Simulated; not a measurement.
Run report: C24Cl, geometry relaxation (part 1 of 5)

System: C24Cl (slab, 25 atoms in the cell).
Method: DFT PBE, scalar-relativistic, plane waves, PAW, PAW set soft_1, spin-polarised.

The structure derives from an entry of the Crystallography Open Database. The input holds or restrains some coordinates. Forces given for the steps count only the free coordinates. Figures and captions count atoms from 1; the log counts them from 0 in places.

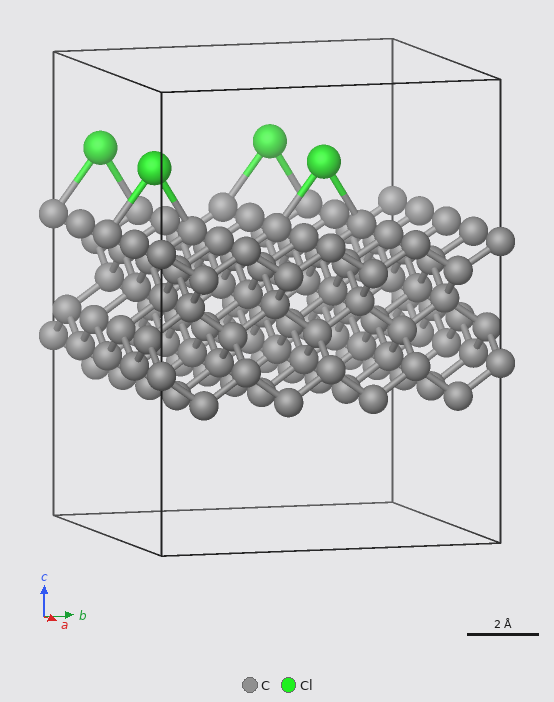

**Figure 1.** The starting structure (ball-and-stick view of the 2 × 2 repeat of the cell, with the vacuum cut short, seen slightly off an axis). An atom can appear more than once, as a periodic image.

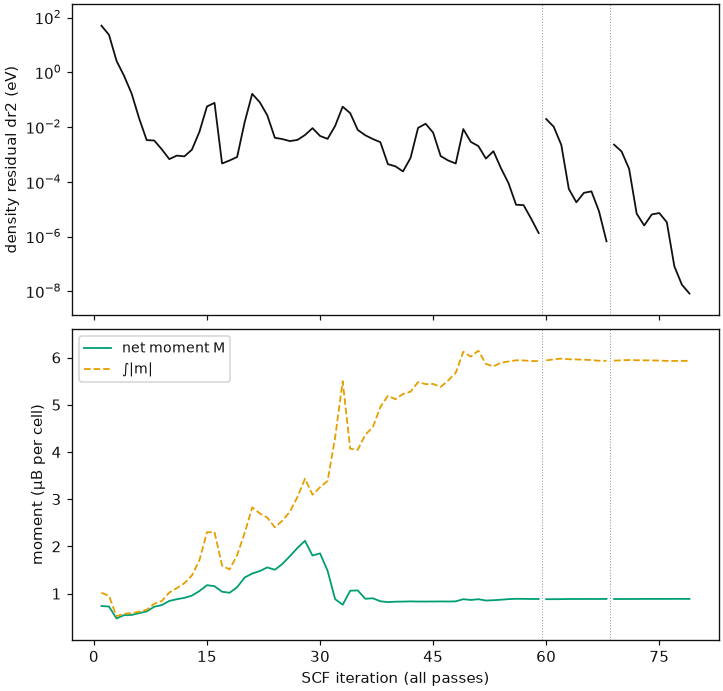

**Figure 2.** Convergence of the self-consistent field: density residual dr2 and magnetic moment against the SCF iteration. The dotted lines part the SCF passes of the relaxation: geometry steps, rejected trials and re-solves on a re-selected basis. The passes take 59, 9 and 11 iterations. The net moment goes from 0.7 to 0.9 μB per cell, with excursions between 0.5 and 2.1 on the way.

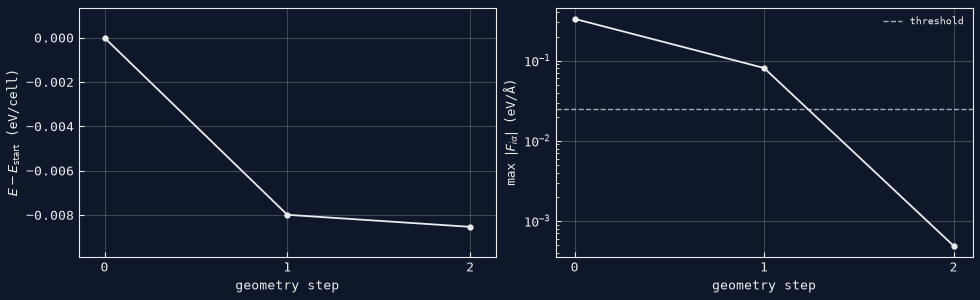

**Figure 3.** Progress of the restrained relaxation, step by step (the first geometry is step 0 here and step 1 in the log).

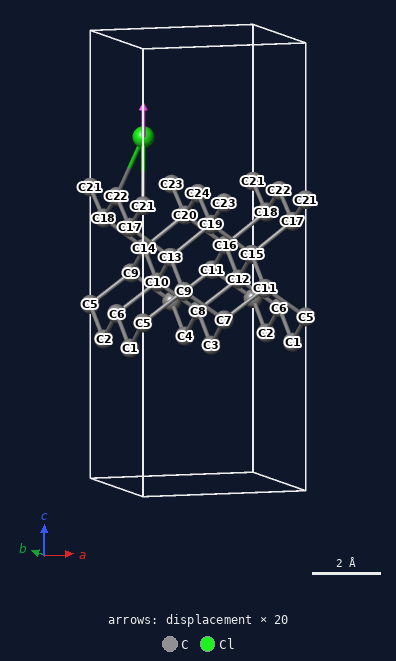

**Figure 4.** The starting structure with the displacements as pink arrows, magnified 20 times (ball-and-stick view of the cell of the calculation, with the vacuum cut short, seen slightly off an axis). The atom that moves furthest is Cl25 (0.053 Å). C stays in place. The cell stays as it was. Among the contacts that change: C21–Cl25 2.309 → 2.353 Å. Over 2 geometry steps the energy falls by 8.5 meV per cell of the calculation. The largest force component goes from 0.33 to 0.00049 eV/Å. (Atoms are counted from 1 in the order of the input.)

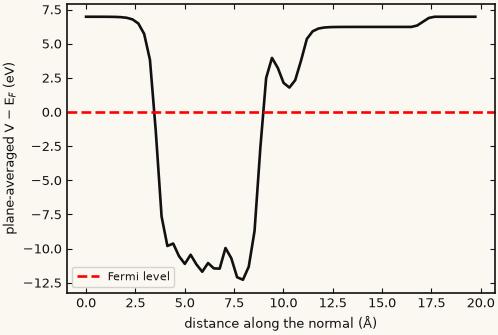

**Figure 5.** Plane average of the electrostatic potential energy of an electron across the cell, from the Fermi level. The vacuum level lies 6.23 eV above the Fermi level on the upper side and 6.97 eV on the lower.

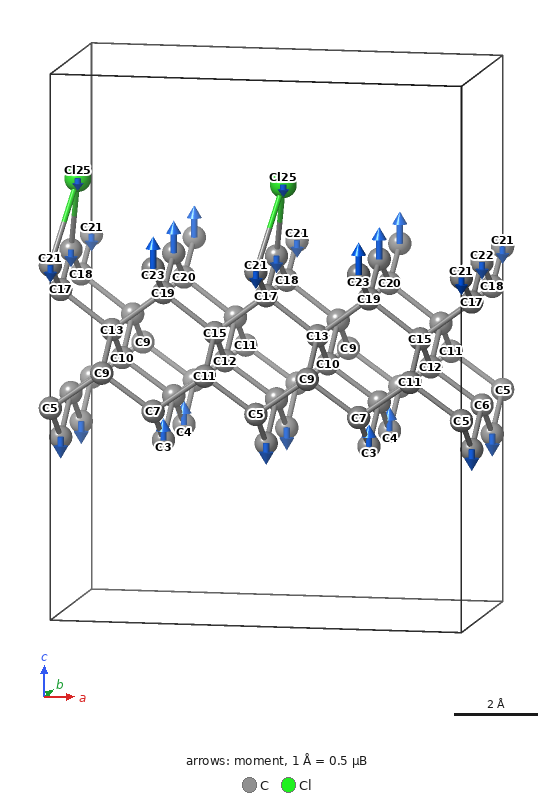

**Figure 6.** Magnetic moments of the sites as blue arrows (ball-and-stick view of the 2 × 1 repeat of the cell, with the vacuum cut short, seen slightly off an axis; atoms are numbered from 1 in the order of the input); small moments hardly show. The run is collinear, so the axis drawn is arbitrary. Site moments: C23, C24 (0.39 μB); C4 (0.29 μB); C2 (−0.28 μB); C3 (0.27 μB); C1 (−0.26 μB); C21, C22 (−0.21 μB); Cl25 (−0.15 μB). They are counted near the atoms and needn't add up to the moment of the cell.

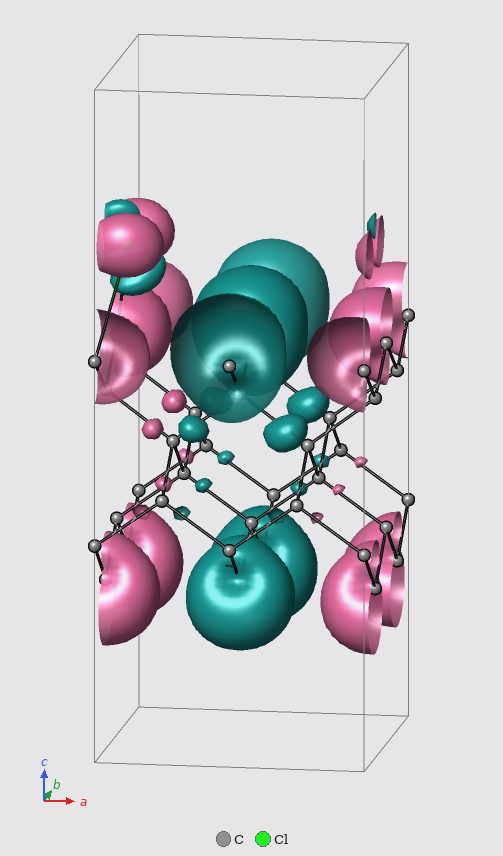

**Figure 7.** Isosurfaces of the spin density at +0.04 (teal) and −0.04 e/Å³ (pink), seen at an oblique angle. Sticks mark near contacts. The cell of the calculation (25 atoms) carries 0.9 μB net. The fields are those of the smooth PAW valence density.

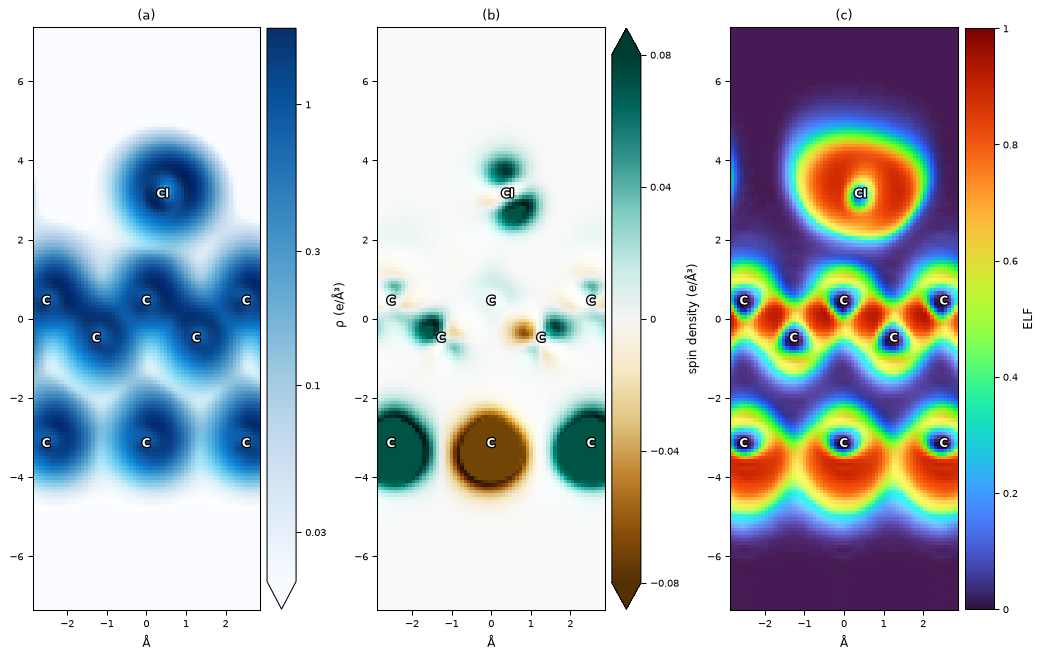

**Figure 8.** (a) valence charge density (pseudo); (b) spin density; (c) electron localisation function on the (010) plane of the calculation cell, a cut from vacuum to vacuum. The section cuts through C and Cl sites. The density dies away to nearly zero in the vacuum. The cell of the calculation (25 atoms) carries 0.9 μB net.

These pictures come from the run below.

The input:
```yaml
crystal:
  lattice:
    - [5.0509324483, 0.0, 0.0]
    - [0.0, 5.0509324483, 0.0]
    - [0.0, 0.0, 19.8754933609]
  atoms:
    - { symbol: C, position: [0.0, 0.25, 0.2012528659] }
    - { symbol: C, position: [0.0, 0.75, 0.2012528659] }
    - { symbol: C, position: [0.5, 0.25, 0.2012528659] }
    - { symbol: C, position: [0.5, 0.75, 0.2012528659] }
    - { symbol: C, position: [0.0, 0.0, 0.2461768902] }
    - { symbol: C, position: [0.0, 0.5, 0.2461768902] }
    - { symbol: C, position: [0.5, 0.0, 0.2461768902] }
    - { symbol: C, position: [0.5, 0.5, 0.2461768902] }
    - { symbol: C, position: [0.25, 0.0, 0.2911009145] }
    - { symbol: C, position: [0.25, 0.5, 0.2911009145] }
    - { symbol: C, position: [0.75, 0.0, 0.2911009145] }
    - { symbol: C, position: [0.75, 0.5, 0.2911009145] }
    - { symbol: C, position: [0.25, 0.25, 0.3350346562] }
    - { symbol: C, position: [0.25, 0.75, 0.3350346562] }
    - { symbol: C, position: [0.75, 0.25, 0.3350346562] }
    - { symbol: C, position: [0.75, 0.75, 0.3350346562] }
    - { symbol: C, position: [0.0, 0.25, 0.3821901768] }
    - { symbol: C, position: [0.0, 0.75, 0.3821901768] }
    - { symbol: C, position: [0.5, 0.25, 0.3821901768] }
    - { symbol: C, position: [0.5, 0.75, 0.3821901768] }
    - { symbol: C, position: [0.0, 0.0, 0.4213980105] }
    - { symbol: C, position: [0.0, 0.5, 0.4213980105] }
    - { symbol: C, position: [0.5, 0.0, 0.4213980105] }
    - { symbol: C, position: [0.5, 0.5, 0.4213980105] }
    - { symbol: Cl, position: [0.0833333333, 0.25, 0.5163496368], spin: 1.0 }
basis:
  ecutwfc: 420
kpoints:
  mp_grid: { grid: [5, 5, 1] }
hamiltonian:
  xc: pbe
  pseudopotentials: { kind: paw, paw: { folder: soft_1 } }
scf:
  occupations: { method: gaussian, width: 0.05 }
output:
  forces: true
  eigenvalues: true
  populations: true
  write_density: true
  write_potential: true
  elf: true
  volumetric_format: npy
magnetization:
  spin_polarized: true
relax:
  adjacent_minimum: "off"
  f_tol: 0.025
  max_steps: 16
  constraints:
    - { sites: [0, 1, 2, 3, 4, 5, 6, 7, 8, 9, 10, 11, 12, 13, 14, 15, 16, 17, 18, 19, 20, 21, 22, 23] }
    - { sites: [24], fix: xy }
efield:
  axis: 3
  dipole_correction: true
  ramp_width: 0.04
```

Run as:
```bash
dft run input.yaml --threads 2 --pin off --max-ram 6144MiB --backend cpu --events-out ev --progress --plain --runs-dir out
```

The program's output:
```
Engine: dft, x86_64-unknown-linux-gnu
Pseudopotentials: kind: paw
Pseudopotential: C, paw, valence charge 4, recommended cutoff 420 eV (normal), [file]
Pseudopotential: Cl, paw, valence charge 7, recommended cutoff 420 eV (normal), [file]
Functional definition: PBE
  parameter kappa = 0.804
  parameter beta = 0.06672455060314922
  exchange = pbe_x(kappa = kappa, mu = beta*pi^2/3)
  correlation = pbe_c(beta = beta)
Crystal: 25 atoms, lattice volume = 507.062 Å³
Basis set: ecut = 420 eV, 9935 PW (Γ), exchange–correlation on 72×72×270 points (8 copies of the dense FFT grid, shifted against one another)
Bands: 77, of which v1, the nominal top of the filled ones, is band 52 counted from 1 (51 counted from 0)
Symmetry: 2 space group operations
k-points: 9 of 25 (time reversal used)
Non-local potential: C, projectors of the file, l = 0: 2, l = 1: 2, l = 2: 1
Non-local potential: Cl, projectors of the file, l = 0: 2, l = 1: 2, l = 2: 1
PAW form: soft (Blöchl's): semilocal exchange-correlation on the pseudo side does not see the compensation charge
PAW one-centre angular grid: C, 110 points (default); XC on 64 Gauss nodes
PAW one-centre angular grid: Cl, 110 points (default); XC on 64 Gauss nodes
Initial density: superposition of atomic densities (neutral atoms: chi_scale 0, normalization atom)
Starting moments: Σ|m| = 1 μB on 1 of 25 sites
Initial wavefunctions: pseudopotential atomic-orbital guess
Functional: x = pbe(κ = 0.804, μ = 0.2195149727645171), c = pbe(β = 0.06672455060314922)
```

Timing: a run of the PBE relaxation behind this (25 atoms in its input) took 90 s on 2 threads of AMD EPYC 9R45 (Zen 5), with a peak memory of 1.2 GiB. The host was shared, and the program was a development build.
